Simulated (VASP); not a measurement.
# Born-charge calculation of ZnSe (part 1 of 2)

The run: Born-charge calculation of ZnSe (F-43m, 2 atoms in the cell). Method and program: Kohn-Sham DFT of a periodic cell, PBE, VASP PAW PBE potentials, recommended, no spin polarisation (VASP 6.6.1).

The structure derives from an entry of the Crystallography Open Database.

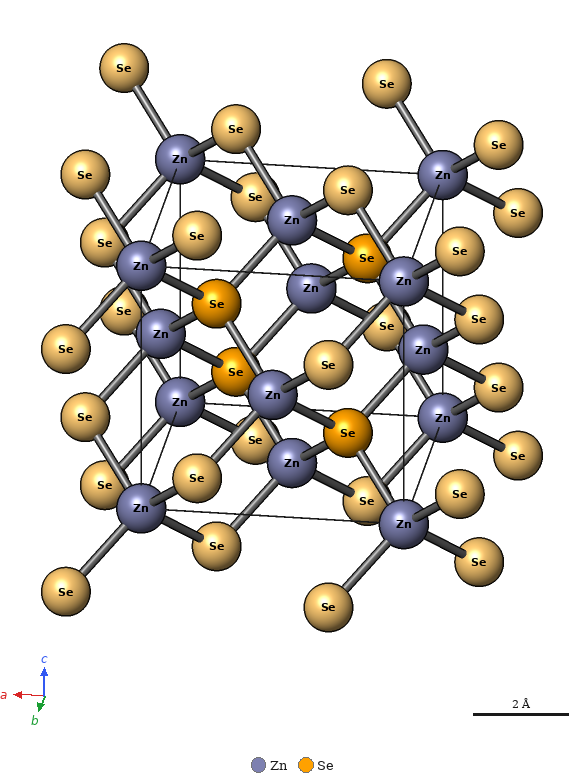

*The input geometry (ball-and-stick view of the cell 4 times as large as that of the calculation, set on its symmetry axes, seen at an oblique angle; neighbours outside the cell are drawn fainter). An atom can appear more than once, as a periodic image.*

Near neighbours in the periodic cell (some may lie outside the picture): Zn has 4 Se at 2.44 Å; Se has 4 Zn at 2.44 Å.

## INCAR
```
PREC = Accurate
ENCUT = 250
EDIFF = 1E-8
ISMEAR = 0
SIGMA = 0.02
LREAL = False
LASPH = True
NELM = 60
ALGO = Normal
ISIF = 2
LWAVE = False
LCHARG = False
GGA = PE
LEPSILON = True
IBRION = 8
NSW = 1
```

## KPOINTS
```
Automatic mesh
0
Gamma
  10 10 10
```

## POSCAR
```
ZnSe                                    
1.0
   -0.0000000000      2.8216156495      2.8216156495
    2.8216156495      0.0000000000      2.8216156495
    2.8216156495      2.8216156495     -0.0000000000
  Zn              Se            
     1     1
Direct
     0.0000000000000000    0.0000000000000000    0.0000000000000000
     0.2500000000000000    0.2500000000000000    0.2500000000000000
```

Command:
```bash
cat potpaw_PBE.64/Zn/POTCAR potpaw_PBE.64/Se/POTCAR > POTCAR
mpirun -np 1 vasp_std > vasp.out
```

## OSZICAR
```
N       E                     dE             d eps       ncg     rms          rms(c)
DAV:   1     0.604575006062E+02    0.60458E+02   -0.59882E+03  1222   0.903E+02
DAV:   2    -0.340374495475E+01   -0.63861E+02   -0.61819E+02  1442   0.202E+02
DAV:   3    -0.626983195943E+01   -0.28661E+01   -0.28601E+01  1407   0.461E+01
DAV:   4    -0.628621760618E+01   -0.16386E-01   -0.16384E-01  1402   0.370E+00
DAV:   5    -0.628629125398E+01   -0.73648E-04   -0.73647E-04  1382   0.228E-01    0.467E+00
DAV:   6    -0.600394679422E+01    0.28234E+00   -0.75308E-01  1690   0.275E+01    0.349E+00
DAV:   7    -0.598916969570E+01    0.14777E-01   -0.19299E-01  1312   0.363E+00    0.156E+00
DAV:   8    -0.598927820896E+01   -0.10851E-03   -0.44697E-03  1417   0.594E-01    0.455E-01
DAV:   9    -0.598954121989E+01   -0.26301E-03   -0.85001E-04  1340   0.432E-01    0.676E-02
DAV:  10    -0.598961204441E+01   -0.70825E-04   -0.16751E-04  1415   0.208E-01    0.200E-02
[... 119 further cycles ...]
RMM:   3    -0.819025353923E-01   -0.25427E-03   -0.95520E-05  7613   0.782E-02    0.647E-02
RMM:   4    -0.823557544775E-01   -0.45322E-03   -0.37679E-05  7551   0.457E-02    0.738E-03
RMM:   5    -0.823716890794E-01   -0.15935E-04   -0.25256E-07  7783   0.831E-03    0.394E-03
RMM:   6    -0.823610331359E-01    0.10656E-04    0.84832E-08  7756   0.165E-03    0.159E-03
RMM:   7    -0.823601410629E-01    0.89207E-06   -0.82434E-08  7495   0.958E-04    0.134E-04
RMM:   8    -0.823619143231E-01   -0.17733E-05   -0.94386E-09  7918   0.209E-04    0.539E-05
RMM:   9    -0.823616227303E-01    0.29159E-06   -0.30776E-09  7550   0.105E-04    0.817E-06
RMM:  10    -0.823615906015E-01    0.32129E-07   -0.13200E-09  7607   0.127E-05    0.589E-06
RMM:  11    -0.823616229722E-01   -0.32371E-07   -0.52381E-10  7204   0.766E-06    0.118E-06
RMM:  12    -0.823616204023E-01    0.25699E-08   -0.23476E-10  5666   0.206E-06    0.196E-07
 Linear response finished
```

## Parts of OUTCAR
```
PREC = Accurate
   ENCUT = 250
   EDIFF = 1E-8
   ISMEAR = 0
   LREAL = False
   LASPH = True
   NELM = 60
   ISIF = 2
   GGA = PE
   LEPSILON = True
   IBRION = 8
   NSW = 1

 ion  position               nearest neighbor table
   1  0.000  0.000  0.000-   2 2.44   2 2.44   2 2.44   2 2.44
   2  0.250  0.250  0.250-   1 2.44   1 2.44   1 2.44   1 2.44

  LATTYP: Found a face centered cubic cell.
 ALAT       =     5.6432312990

  Lattice vectors:

 A1 = (   0.0000000000,   2.8216156495,   2.8216156495)
 A2 = (   2.8216156495,   0.0000000000,   2.8216156495)
 A3 = (   2.8216156495,   2.8216156495,   0.0000000000)

Analysis of symmetry for initial positions (statically):
=====================================================================
 Subroutine PRICEL returns:
 Original cell was already a primitive cell.

 Routine SETGRP: Setting up the symmetry group for a
 face centered cubic supercell.

 Subroutine GETGRP returns: Found 24 space group operations
 (whereof 24 operations were pure point group operations)
 out of a pool of 48 trial point group operations.

The static configuration has the point symmetry T_d .

Analysis of symmetry for dynamics (positions and initial velocities):
=====================================================================
 Subroutine PRICEL returns:
 Original cell was already a primitive cell.

 Routine SETGRP: Setting up the symmetry group for a
 face centered cubic supercell.

 Subroutine GETGRP returns: Found 24 space group operations
 (whereof 24 operations were pure point group operations)
 out of a pool of 48 trial point group operations.

The dynamic configuration has the point symmetry T_d .

 Subroutine INISYM returns: Found 24 space group operations
 (whereof 24 operations are pure point group operations),
 and found     1 'primitive' translations

----------------------------------------------------------------------------------------

                                     Primitive cell

  volume of cell :      44.9287

  direct lattice vectors                    reciprocal lattice vectors
     0.000000000  2.821615649  2.821615649    -0.177203440  0.177203440  0.177203440
     2.821615649  0.000000000  2.821615649     0.177203440 -0.177203440  0.177203440
     2.821615649  2.821615649  0.000000000     0.177203440  0.177203440 -0.177203440

  length of vectors
     3.990367119  3.990367119  3.990367119     0.306925362  0.306925362  0.306925362

  position of ions in fractional coordinates (direct lattice)
     0.000000000  0.000000000  0.000000000
     0.250000000  0.250000000  0.250000000

  ion indices of the primitive-cell ions
   primitive index   ion index
                 1           1
                 2           2

----------------------------------------------------------------------------------------

 KPOINTS: Automatic mesh

Automatic generation of k-mesh.
 Grid dimensions read from file:
 generate k-points for:   10   10   10

 Generating k-lattice:

  Cartesian coordinates                     Fractional coordinates (reciprocal lattice)
    -0.017720344  0.017720344  0.017720344     0.100000000  0.000000000  0.000000000
     0.017720344 -0.017720344  0.017720344     0.000000000  0.100000000  0.000000000
     0.017720344  0.017720344 -0.017720344     0.000000000  0.000000000  0.100000000

  Length of vectors
     0.030692536  0.030692536  0.030692536

  Shift w.r.t. Gamma in fractional coordinates (k-lattice)
     0.000000000  0.000000000  0.000000000

 Subroutine IBZKPT returns following result:
 ===========================================

 Found     47 irreducible k-points:

 Following reciprocal coordinates:
            Coordinates               Weight
  0.000000  0.000000  0.000000      1.000000
  0.100000  0.000000  0.000000      8.000000
  0.200000  0.000000  0.000000      8.000000
  0.300000  0.000000  0.000000      8.000000
  0.400000  0.000000  0.000000      8.000000
  0.500000  0.000000  0.000000      4.000000
  0.100000  0.100000  0.000000      6.000000
  0.200000  0.100000  0.000000     24.000000
  0.300000  0.100000  0.000000     24.000000
  0.400000  0.100000  0.000000     24.000000
  0.500000  0.100000  0.000000     24.000000
 -0.400000  0.100000  0.000000     24.000000
 -0.300000  0.100000  0.000000     24.000000
 -0.200000  0.100000  0.000000     24.000000
 -0.100000  0.100000  0.000000     12.000000
  0.200000  0.200000  0.000000      6.000000
  0.300000  0.200000  0.000000     24.000000
  0.400000  0.200000  0.000000     24.000000
  0.500000  0.200000  0.000000     24.000000
 -0.400000  0.200000  0.000000     24.000000
 -0.300000  0.200000  0.000000     24.000000
 -0.200000  0.200000  0.000000     12.000000
  0.300000  0.300000  0.000000      6.000000
  0.400000  0.300000  0.000000     24.000000
 [... further k-points ...]
   k-points           NKPTS =     47   k-points in BZ     NKDIM =     47   number of bands    NBANDS=     13
   number of dos      NEDOS =    301   number of ions     NIONS =      2
   total plane-waves  NPLWV =  13824
   dimension x,y,z NGX =    24 NGY =   24 NGZ =   24
   dimension x,y,z NGXF=    48 NGYF=   48 NGZF=   48
   ions per type =               1   1
   NGX,Y,Z   is equivalent  to a cutoff of  10.00, 10.00, 10.00 a.u.
   NGXF,Y,Z  is equivalent  to a cutoff of  20.00, 20.00, 20.00 a.u.
 SYSTEM =  unknown system
   PREC   = accura    normal or accurate (medium, high low for compatibility)
   ISTART =      0    job   : 0-new  1-cont  2-samecut
   ICHARG =      2    charge: 1-file 2-atom 10-const
   ISPIN  =      1    spin polarized calculation?
   LNONCOLLINEAR =      F non collinear calculations
   LSORBIT =      F    spin-orbit coupling
   LASPH  =      T    aspherical Exc in radial PAW
   ENCUT  =  250.0 eV  18.37 Ry    4.29 a.u.   5.14  5.14  5.14*2*pi/ulx,y,z
   NELM   =     60;   NELMIN=  2; NELMDL= -5     # of ELM steps
   EDIFF  = 0.1E-07   stopping-criterion for ELM
   LREAL  =      F    real-space projection
   EDIFFG = 0.1E-06   stopping-criterion for IOM
   NSW    =      1    number of steps for IOM
   IBRION =      8    ionic relax: 0-MD 1-quasi-New 2-CG
   NFREE  =      0    steps in history (QN), initial steepest desc. (CG)
   ISIF   =      2    stress and relaxation
   ISYM   =      2    0-nonsym 1-usesym 2-fastsym
   POTIM  = 0.5000    time-step for ionic-motion
   TEBEG  =    0.0;   TEEND  =   0.0 temperature during run
   PSTRESS=    0.0 pullay stress
   NELECT =      18.0000    total number of electrons
   NUPDOWN=      -1.0000    fix difference up-down
   EMIN   =  10.00;   EMAX   =-10.00  energy-range for DOS
   EFERMI =   0.00;   METHOD = LEGACY
   ISMEAR =     0;   SIGMA  =   0.02  broadening in eV -4-tet -1-fermi 0-gaus
   EFERMI_NEDOS =   21; number of points for ismear=-14 and -15
   IALGO  =     38    algorithm
   IMIX   =      4    mixing-type and parameters
     AMIX     =   0.40;   BMIX     =  1.00
     AMIX_MAG =   1.60;   BMIX_MAG =  1.00
  volume/ion in A,a.u.               =      22.46       151.60
  Fermi-wavevector in a.u.,A,eV,Ry     =   1.206863  2.280640 19.817120  1.456517
  Thomas-Fermi vector in A             =   2.342517
   LORBIT       =      0    0 simple, 1 ext, 2 COOP (PROOUT), +10 PAW based schemes
   GGA     = PE    functional components
   LHFCALC =     F    Hartree Fock is set to
   AEXX    =    0.0000 exact exchange contribution
   IVDW    =     0    specifies the selected vdW correction
   LEPSILON=     T    determine dielectric tensor
   LRPA    =     F    only Hartree local field effects (RPA)
 non-spin polarized calculation
 Gauss-broadening in eV      SIGMA  =   0.02
  energy-cutoff  :      250.00
  volume of cell :       44.93
 maximum number of plane-waves:       412
 NGX is ok and might be reduce to    24
   NGX = 11   NGY = 11   NGZ = 11

--------------------------------------- Ionic step        1  -------------------------------------------

 number of electron      18.0000020 magnetization

 E-fermi :   1.8209     XC(G=0):  -9.3799     alpha+bet : -7.2988

 val. band max:        1.7206678780   @ k =   0.0000   0.0000   0.0000
 cond. band min:       3.0652735448   @ k =   0.0000   0.0000   0.0000
 fundamental gap:      1.3446056667
 Fermi energy:         1.8209317963

 k-point     1 :       0.0000    0.0000    0.0000
  band No.  band energies     occupation
      1     -11.6188      2.00000
      2      -4.9278      2.00000
      3      -4.9278      2.00000
      4      -4.9278      2.00000
      5      -4.5550      2.00000
      6      -4.5550      2.00000
      7       1.7207      2.00000
      8       1.7207      2.00000
      9       1.7207      2.00000
     10       3.0653      0.00000
     11       7.5236      0.00000
     12       7.5236      0.00000
     13       7.5236      0.00000

 k-point     2 :       0.1000    0.0000    0.0000
  band No.  band energies     occupation
      1     -11.5520      2.00000
      2      -4.9208      2.00000
      3      -4.9158      2.00000
      4      -4.9158      2.00000
      5      -4.5542      2.00000
      6      -4.5542      2.00000
      7       0.7461      2.00000
      8       1.6187      2.00000
      9       1.6187      2.00000
     10       3.8310      0.00000
     11       7.4576      0.00000
     12       7.6980      0.00000
     13       7.6980      0.00000

 k-point     3 :       0.2000    0.0000    0.0000
  band No.  band energies     occupation
      1     -11.3683      2.00000
      2      -4.8972      2.00000
      3      -4.8907      2.00000
      4      -4.8907      2.00000
      5      -4.5510      2.00000
      6      -4.5510      2.00000
      7      -0.6777      2.00000
      8       1.3720      2.00000
      9       1.3720      2.00000
     10       4.4462      0.00000
     11       7.8365      0.00000
     12       8.0458      0.00000
     13       8.0458      0.00000
```

Run time: the VASP run behind this (2 atoms in its input) took 5 min (wall time) on one MPI rank of AMD EPYC 7R13 (Zen 3). The host was shared with other jobs.
